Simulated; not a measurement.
## Single-point calculation of TlBr

The run: single-point calculation of TlBr (2 atoms in the cell). Method and program: DFT, PBEsol, all-electron LAPW, Dirac equation with spin-orbit coupling; levels and slopes on a fine mesh.

The structure derives from an entry of the Crystallography Open Database. Figures and captions count atoms from 1; the log counts them from 0 in places.

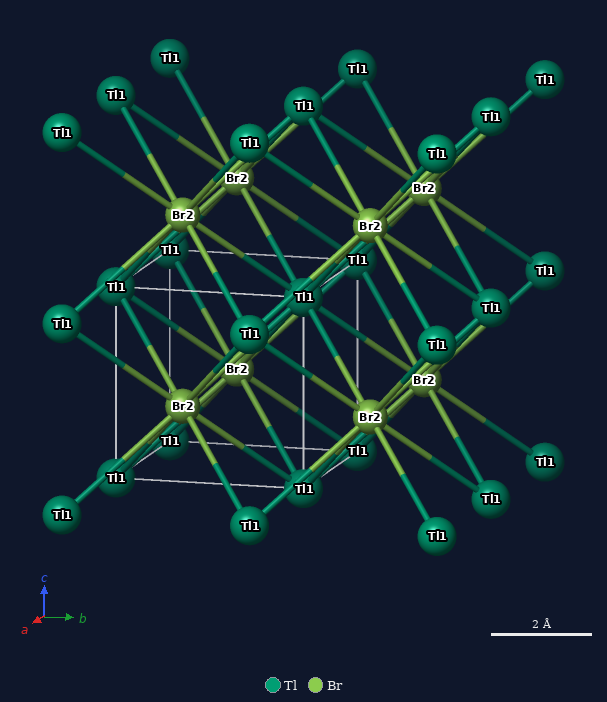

**Figure 1.** The structure as given in the input (ball-and-stick view of the cell of the calculation, repeated 2 × 2 × 2, seen slightly off an axis; atoms are numbered from 1 in the order of the input).

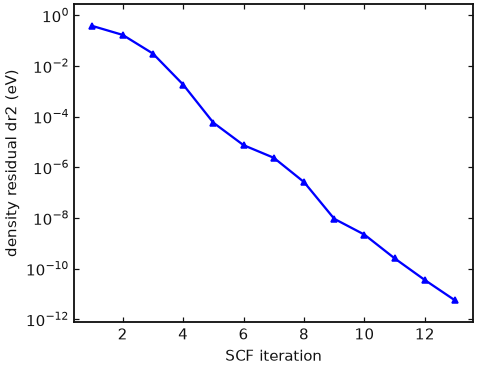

**Figure 2.** Convergence of the self-consistent field: density residual dr2 against the SCF iteration. The residual falls at every step.

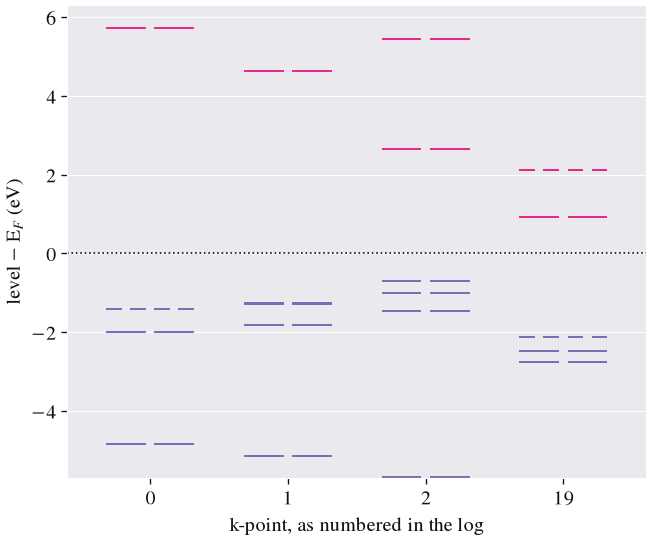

**Figure 3.** Kohn–Sham levels near the Fermi level (dotted) at the few k-points that the log prints; levels within 0.02 eV of each other stand side by side. Among these points the highest filled and lowest empty levels are 1.61 eV apart; the gap on the full mesh, 0.92 eV, has an edge at a point that isn't printed.

These pictures come from the run below.

## Input
```yaml
crystal:
  lattice:
    - [3.91453261245, 0.0, 0.0]
    - [0.0, 3.91453261245, 0.0]
    - [0.0, 0.0, 3.91453261245]
  atoms:
    - { symbol: Tl, position: [0.0, 0.0, 0.0] }
    - { symbol: Br, position: [0.5, 0.5, 0.5] }
kpoints:
  mp_grid: { grid: [6, 6, 6] }
scf:
  occupations: { method: fixed }
hamiltonian:
  xc: pbesol
  pseudopotentials: { kind: all_electron, lapw: { basis_error: 0.001 } }
magnetization:
  noncollinear: true
  spin_orbit: true
output:
  forces: true
  stress: true
  eigenvalues: true
  eigenstates:
    nscf_kmesh: { grid: [10, 10, 10] }
    de_dk: true
    e_range: [-9, 11.58757193125]
checkpoint:
  write: ck
  write_wavefunctions: false
```

Launch command:
```bash
dft run input.yaml --threads 1 --pin off --max-ram 3072MiB --backend cpu --events-out ev --progress --plain --runs-dir out
```

## Output
```
LAPW: plane waves up to 6.100 Å⁻¹, error target 1.0e-3 eV per atom; Dirac's equation on spinors; Br in spheres of 1.571 Å, 25 of its electrons in bands; Tl in spheres of 1.819 Å, 35 of its electrons in bands (how accurate: hamiltonian.pseudopotentials.lapw.basis_error, Limitations)
Engine: dft, aarch64-unknown-linux-gnu
Pseudopotentials: kind: all_electron
Pseudopotential: Tl, LAPW, valence charge 35, lapw/all_electron/dirac/gaussian/Tl, Dirac's equation, gaussian nucleus
Pseudopotential: Br, LAPW, valence charge 25, lapw/all_electron/dirac/gaussian/Br, Dirac's equation, gaussian nucleus
Functional definition: PBEsol
  exchange = pbesol_x
  correlation = pbesol_c
davidson cushion auto → on  (no smearing: the cushion is to keep the highest requested band from converging to the state above it; pin scf.eigensolver.cushion to override)
non-collinear run that drives no moment, with spin-orbit: no starting moment large enough to seed its density (crystal.atoms[].spin), no starting occupations that ask for one, no magnetisation constraint and no magnetic field, so the semilocal B_xc is pinned to zero
Crystal: 2 atoms, lattice volume = 59.985 Å³
Basis set: ecut = 141.78652269900695 eV, 251 PW (Γ), exchange–correlation at level 2
Bands: 72, of which v1, the nominal top of the filled ones, is band 60 counted from 1 (59 counted from 0)
Symmetry: 48 space group operations + 48 with time reversal
Magnetic group: BNS 221.93 (UNI 1595), of the structure as read, at distance tolerance 3.9e-5 Å
k-points: 20 of 216
Non-local potential: Tl, projectors of the file, none
Non-local potential: Br, projectors of the file, none
Initial density: superposition of atomic densities (chi_scale 0.1, normalization cell, long waves kept (reshape's long-wave potential 0.00 eV rms))
Initial wavefunctions: plane waves of lowest kinetic energy (no species holds an atomic orbital)
Functional: x = pbesol(κ = 0.804, μ = 0.12345679012345678), c = pbesol(β = 0.046)
iter 1 solved again at ethr=6.34e-4 eV; its pass at ethr=1.00e-1 eV (dr2=3.80e-1 eV) is discarded
SCF iter   1: F=—  HF=-622681.458192 eV  |F-HF|=—  |Δ(HF+E_count)|=         —  Δρ=1.49e-2  dr2=3.80e-1  dr2_m=0.00e0 (ungated)  ethr=6.34e-4  |M|=0.00e0 ∫|m|=0.00e0 μB  β_m=0.30  ⟨swp⟩=2.5  Hψ=8709  notcnv=0
preconditioner: auto → Resta (q_TF=auto, 2.728 Å⁻¹)  ε∞=3.1  [insulator: Δε(μ)=1.380 eV  Ē_g=14.624 eV  n_scr=18 (ndim 8)  ℏωp=21.4 eV  f_vac=0.106  ε∞_Penn≈3.1]
spin=Noncollinear: Resta preconditioning applied to the charge; magnetization (m_x, m_y, m_z) channels mix plain (no charge-response kernel on spin).
SCF iter   2: F=—  HF=-622681.314373 eV  |F-HF|=—  |Δ(HF+E_count)|=   1.44e-1  Δρ=9.67e-3  dr2=1.69e-1  dr2_m=0.00e0 (ungated)  ethr=6.34e-4  |M|=0.00e0 ∫|m|=0.00e0 μB  β_m=0.44  ⟨swp⟩=2.0  Hψ=4502  notcnv=0
SCF iter   3: F=—  HF=-622681.257042 eV  |F-HF|=—  |Δ(HF+E_count)|=   5.73e-2  Δρ=4.03e-3  dr2=3.10e-2  dr2_m=0.00e0 (ungated)  ethr=2.81e-4  |M|=0.00e0 ∫|m|=0.00e0 μB  β_m=0.65  ⟨swp⟩=2.1  Hψ=4188  notcnv=0
iter 4 solved again at ethr=3.08e-6 eV; its pass at ethr=5.16e-5 eV (dr2=1.85e-3 eV) is discarded
SCF iter   4: F=—  HF=-622681.255570 eV  |F-HF|=—  |Δ(HF+E_count)|=   1.47e-3  Δρ=1.03e-3  dr2=1.85e-3  dr2_m=0.00e0 (ungated)  ethr=3.08e-6  |M|=0.00e0 ∫|m|=0.00e0 μB  β_m=0.66  ⟨swp⟩=2.0  Hψ=7678  notcnv=0
SCF iter   5: F=—  HF=-622681.255505 eV  |F-HF|=—  |Δ(HF+E_count)|=   6.49e-5  Δρ=2.67e-4  dr2=5.79e-5  dr2_m=0.00e0 (ungated)  ethr=3.08e-6  |M|=0.00e0 ∫|m|=0.00e0 μB  β_m=0.68  ⟨swp⟩=2.4  Hψ=4514  notcnv=0
SCF iter   6: F=—  HF=-622681.255528 eV  |F-HF|=—  |Δ(HF+E_count)|=   2.33e-5  Δρ=1.08e-4  dr2=7.49e-6  dr2_m=0.00e0 (ungated)  ethr=9.66e-8  |M|=0.00e0 ∫|m|=0.00e0 μB  β_m=0.62  ⟨swp⟩=3.0  Hψ=4754  notcnv=0
SCF iter   7: F=—  HF=-622681.255523 eV  |F-HF|=—  |Δ(HF+E_count)|=   5.88e-6  Δρ=5.75e-5  dr2=2.38e-6  dr2_m=0.00e0 (ungated)  ethr=1.25e-8  |M|=0.00e0 ∫|m|=0.00e0 μB  β_m=0.81  ⟨swp⟩=3.0  Hψ=4774  notcnv=0
SCF iter   8: F=—  HF=-622681.255524 eV  |F-HF|=—  |Δ(HF+E_count)|=   1.75e-6  Δρ=1.41e-5  dr2=2.62e-7  dr2_m=0.00e0 (ungated)  ethr=3.97e-9  |M|=0.00e0 ∫|m|=0.00e0 μB  β_m=0.85  ⟨swp⟩=3.0  Hψ=4831  notcnv=0
SCF iter   9: F=—  HF=-622681.255524 eV  |F-HF|=—  |Δ(HF+E_count)|=   6.20e-8  Δρ=3.31e-6  dr2=9.28e-9  dr2_m=0.00e0 (ungated)  ethr=4.37e-10  |M|=0.00e0 ∫|m|=0.00e0 μB  β_m=0.80  ⟨swp⟩=3.0  Hψ=4809  notcnv=0
SCF iter  10: F=—  HF=-622681.255524 eV  |F-HF|=—  |Δ(HF+E_count)|=   4.66e-9  Δρ=1.58e-6  dr2=2.20e-9  dr2_m=0.00e0 (ungated)  ethr=1.55e-11  |M|=0.00e0 ∫|m|=0.00e0 μB  β_m=0.89  ⟨swp⟩=3.0  Hψ=4724  notcnv=0
SCF iter  11: F=—  HF=-622681.255524 eV  |F-HF|=—  |Δ(HF+E_count)|=   1.75e-9  Δρ=6.36e-7  dr2=2.54e-10  dr2_m=0.00e0 (ungated)  ethr=1.13e-11 (applied; sched 3.66e-12)  |M|=0.00e0 ∫|m|=0.00e0 μB  β_m=0.90  ⟨swp⟩=2.1  Hψ=4508  notcnv=0
SCF iter  12: F=—  HF=-622681.255524 eV  |F-HF|=—  |Δ(HF+E_count)|=   3.49e-9  Δρ=1.82e-7  dr2=3.54e-11  dr2_m=0.00e0 (ungated)  ethr=1.11e-11 (applied; sched 1.00e-12)  |M|=0.00e0 ∫|m|=0.00e0 μB  β_m=0.79  ⟨swp⟩=2.0  Hψ=4500  notcnv=0
SCF iter  13: F=-622681.255524 eV  HF=-622681.255524 eV  |F-HF|=2.33e-10  |Δ(HF+E_count)|=  6.98e-10  Δρ=6.29e-8  dr2=5.56e-12  dr2_m=0.00e0 (ungated)  ethr=1.11e-11 (applied; sched 1.00e-12)  |M|=0.00e0 ∫|m|=0.00e0 μB  ⟨swp⟩=2.0  Hψ=4500  notcnv=0
SCF 1 converged in 13 iterations: F = -622681.255524 eV  dr2 = 5.56e-12
NSCF: frozen V_eff on 56 k-points
SCF converged after 13 iterations
Magnetization: |M| = 0.0000 μB,  M = (+0.0000, +0.0000, +0.0000) μB
Absolute magnetization: 0.0000 μB (∫|m|)
  site 0: m = (+0.0000, +0.0000, +0.0000) μB, |m| = 0.0000 μB  (R = 1.82 Å)
  site 1: m = (+0.0000, +0.0000, +0.0000) μB, |m| = 0.0000 μB  (R = 1.57 Å)
Free energy (F): -622681.255524 eV
Harris-Foulkes:  -622681.255524 eV  (|F-HF|=2.33e-10)
Internal energy: -622681.255524 eV  (E = F + TS)
E sigma→0 (E₀):  -622681.255524 eV
Fermi energy:    9.282325 eV
--- Per-component energies (eV) ---
  E_band       = -3844.581647
  E_kinetic    = 711449.988724
  E_xc         = -12706.176671
  E_electrostatic = -1321425.067577  (all electrons and nuclei)
  E_smearing   = -0.000000  (= −TS)
  E_closure    = 0.000000  (closes the sum)
  E_atoms      = -622675.286020  (free atoms, spherical and without spin; not in F)
  Σ components = -622681.255524   (vs F -622681.255524, Δ=0.00e0)
  Basis errors (estimates in eV, not in F): energy 3.2e-4 per atom: plane waves 2.9e-4 (1.5e-4 summed), levels above the bands 0.0e0, relativity 3.1e-8, radial functions 3.6e-5, core shells 7.6e-10; eigenvalues (radial functions only) 1.6e-4; not estimated: angular momenta, meshes, grids; target (lapw.basis_error) 1.0e-3; muffin-tin radii Br 1.571 Å, Tl 1.819 Å
--- Forces (eV/Å), atoms counted from 1 ---
  atom   1  Tl    -0.00000000    -0.00000000    -0.00000000
  atom   2  Br    -0.00000000    -0.00000000     0.00000000
  max |Σ_I F_I| component: 1.12e-27 eV/Å
--- Stress (GPa, compression-positive) ---
       -0.199227       0.000000       0.000000
        0.000000      -0.199227       0.000000
        0.000000       0.000000      -0.199227
  P = ⅓ Tr σ = -0.1992 GPa (-1.992 kbar)
--- Band table (eV; the first three rows and the last of 20) ---
  k-point 0: bands = ["-221.3435", "-221.3435", "-161.6265", "-161.6265", "-154.7929", "-154.7929", "-154.7929", "-154.7929", "-115.8062", "-115.8062", "-101.5217", "-101.5217", "-101.5217", "-101.5217", "-101.5200", "-101.5200", "-96.9222", "-96.9222", "-96.9213", "-96.9213", "-96.9213", "-96.9213", "-96.9197", "-96.9197", "-76.1624", "-76.1624", "-55.8728", "-55.8728", "-55.8728", "-55.8728", "-51.1524", "-51.1524", "-51.1524", "-51.1524", "-50.0677", "-50.0677", "-50.0675", "-50.0675", "-50.0675", "-50.0675", "-4.8514", "-4.8514", "-2.0947", "-2.0947", "-2.0947", "-2.0947", "0.0528", "0.0528", "0.0528", "0.0528", "0.1914", "0.1914", "4.4391", "4.4391", "7.2881", "7.2881", "7.8591", "7.8591", "7.8591", "7.8591", "15.0004", "15.0004", "15.9779", "15.9779", "15.9779", "15.9779", "17.1944", "17.1944", "17.1944", "17.1944", "20.7519", "20.7519"]
  k-point 1: bands = ["-221.3435", "-221.3435", "-161.6265", "-161.6265", "-154.7929", "-154.7929", "-154.7929", "-154.7929", "-115.8062", "-115.8062", "-101.5217", "-101.5217", "-101.5217", "-101.5217", "-101.5200", "-101.5200", "-96.9222", "-96.9222", "-96.9213", "-96.9213", "-96.9213", "-96.9213", "-96.9197", "-96.9197", "-76.1624", "-76.1624", "-55.8730", "-55.8730", "-55.8728", "-55.8728", "-51.1524", "-51.1524", "-51.1524", "-51.1524", "-50.0677", "-50.0677", "-50.0675", "-50.0675", "-50.0675", "-50.0675", "-4.7852", "-4.7852", "-2.0958", "-2.0958", "-2.0883", "-2.0883", "0.0519", "0.0519", "0.0667", "0.0667", "0.1772", "0.1772", "4.1463", "4.1463", "7.4585", "7.4585", "7.9896", "7.9896", "8.0230", "8.0230", "13.9313", "13.9313", "15.6671", "15.6671", "16.1443", "16.1443", "16.7065", "16.7065", "17.6633", "17.6633", "22.0576", "22.0576"]
  k-point 2: bands = ["-221.3435", "-221.3435", "-161.6265", "-161.6265", "-154.7929", "-154.7929", "-154.7929", "-154.7929", "-115.8062", "-115.8062", "-101.5217", "-101.5217", "-101.5217", "-101.5217", "-101.5200", "-101.5200", "-96.9222", "-96.9222", "-96.9213", "-96.9213", "-96.9213", "-96.9213", "-96.9197", "-96.9197", "-76.1624", "-76.1624", "-55.8732", "-55.8732", "-55.8728", "-55.8728", "-51.1524", "-51.1524", "-51.1524", "-51.1524", "-50.0677", "-50.0677", "-50.0675", "-50.0675", "-50.0674", "-50.0674", "-4.6452", "-4.6452", "-2.0980", "-2.0980", "-2.0777", "-2.0777", "0.0466", "0.0466", "0.0925", "0.0925", "0.1531", "0.1531", "3.6067", "3.6067", "7.8290", "7.8290", "8.2732", "8.2732", "8.5859", "8.5859", "11.9478", "11.9478", "14.7381", "14.7381", "15.7942", "15.7942", "16.5867", "16.5867", "20.0482", "20.0482", "20.3617", "20.3617"]
  k-point 19: bands = ["-221.3435", "-221.3435", "-161.6265", "-161.6265", "-154.7929", "-154.7929", "-154.7929", "-154.7929", "-115.8062", "-115.8062", "-101.5217", "-101.5217", "-101.5217", "-101.5217", "-101.5200", "-101.5200", "-96.9222", "-96.9222", "-96.9213", "-96.9213", "-96.9213", "-96.9213", "-96.9197", "-96.9197", "-76.1625", "-76.1625", "-55.8735", "-55.8735", "-55.8735", "-55.8735", "-51.1524", "-51.1524", "-51.1524", "-51.1524", "-50.0677", "-50.0677", "-50.0674", "-50.0674", "-50.0674", "-50.0674", "-4.2179", "-4.2179", "-2.0813", "-2.0813", "-2.0813", "-2.0813", "-0.0231", "-0.0231", "0.1617", "0.1617", "0.1617", "0.1617", "6.5222", "6.5222", "6.7954", "6.7954", "7.1517", "7.1517", "7.1517", "7.1517", "10.1977", "10.1977", "11.3914", "11.3914", "11.3914", "11.3914", "22.0257", "22.0257", "22.2622", "22.2622", "22.2622", "22.2622"]
--- Fermi surface from the table of eigenstates not read: on its mesh, or on one of the eight of every second point, the electrons fill whole bands (an insulator's do; a metal wants a denser output.eigenstates.nscf_kmesh) ---
```

## Results in brief

- outcome: converged
- space group (tolerance 0.01 Å): Pm-3m (221)
- electrons in bands (core shells apart): 60
- free energy: −622681.2555 eV
- Fermi energy: 9.282 eV
- gap on the k-point mesh: 0.92 eV
- net moment of the cell: 0.00 μB
- integrated absolute moment: 0.00 μB
- pressure: −0.20 GPa
- largest force (length of the vector): under 0.001 eV/Å
- hardware: 1 thread of Arm Neoverse V2, 24 GiB of memory available, shared host
- wall time: 1.7 min
- peak memory: 0.44 GiB
